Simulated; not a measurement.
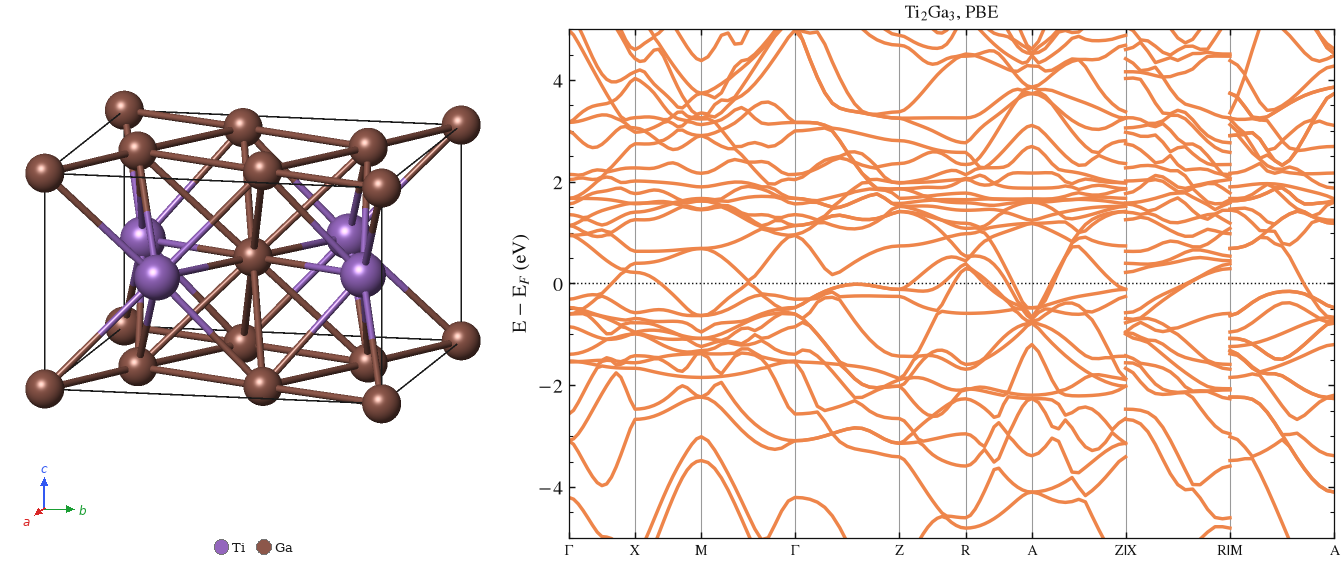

Band structure, beside the structure. Energies are counted from the Fermi level.

The input:

```
crystal:
  lattice:
    - [6.3004127321, 0.0, 0.0]
    - [0.0, 6.3004127321, 0.0]
    - [0.0, 0.0, 3.9981268773]
  atoms:
    - { symbol: Ti, position: [0.3034301368, 0.1270169261, 0.5] }
    - { symbol: Ti, position: [0.8729830739, 0.3034301368, 0.5] }
    - { symbol: Ti, position: [0.6965698632, 0.8729830739, 0.5] }
    - { symbol: Ti, position: [0.1270169261, 0.6965698632, 0.5] }
    - { symbol: Ga, position: [0.0, 0.0, 0.0] }
    - { symbol: Ga, position: [0.5, 0.5, 0.5] }
    - { symbol: Ga, position: [0.182540323, 0.395574419, 0.0] }
    - { symbol: Ga, position: [0.604425581, 0.182540323, 0.0] }
    - { symbol: Ga, position: [0.817459677, 0.604425581, 0.0] }
    - { symbol: Ga, position: [0.395574419, 0.817459677, 0.0] }
basis:
  ecutwfc: 420
kpoints:
  mp_grid: { grid: [6, 6, 10] }
  band_path:
    path:
      - [[0.0, 0.0, 0.0], [0.0, 0.5, 0.0], [0.5, 0.5, 0.0], [0.0, 0.0, 0.0], [0.0, 0.0, 0.5], [0.0, 0.5, 0.5], [0.5, 0.5, 0.5], [0.0, 0.0, 0.5]]
      - [[0.0, 0.5, 0.0], [0.0, 0.5, 0.5]]
      - [[0.5, 0.5, 0.0], [0.5, 0.5, 0.5]]
    npoints: 14
hamiltonian:
  xc: pbe
scf:
  occupations: { method: gaussian, width: 0.1 }
  n_extra_bands: 25
output:
  forces: true
  stress: true
  eigenvalues: true
  populations: true
  dos: { projected: true, de: 0.02, nscf_kmesh: { grid: [8, 8, 12] } }
  bader: true
  write_density: true
  write_potential: true
  elf: true
  volumetric_format: npy
```

Run as:
```bash
dft run input.yaml --threads 1 --pin off --max-ram 2560MiB --backend cpu --events-out ev --progress --plain --runs-dir out
```

Is there a gap at the Fermi level?

A metal: 4 bands cross the Fermi level along this path.

Which levels at R lie nearest to the Fermi level?

At R the nearest levels lie 0.59 eV below and 0.29 eV above the Fermi level.

The PBE single point behind this (10 atoms in its input) took 2.7 min on one thread of Intel Xeon 6975P-C (Granite Rapids), with a peak memory of 1.3 GiB. The host was shared with other jobs. The program was a development build.
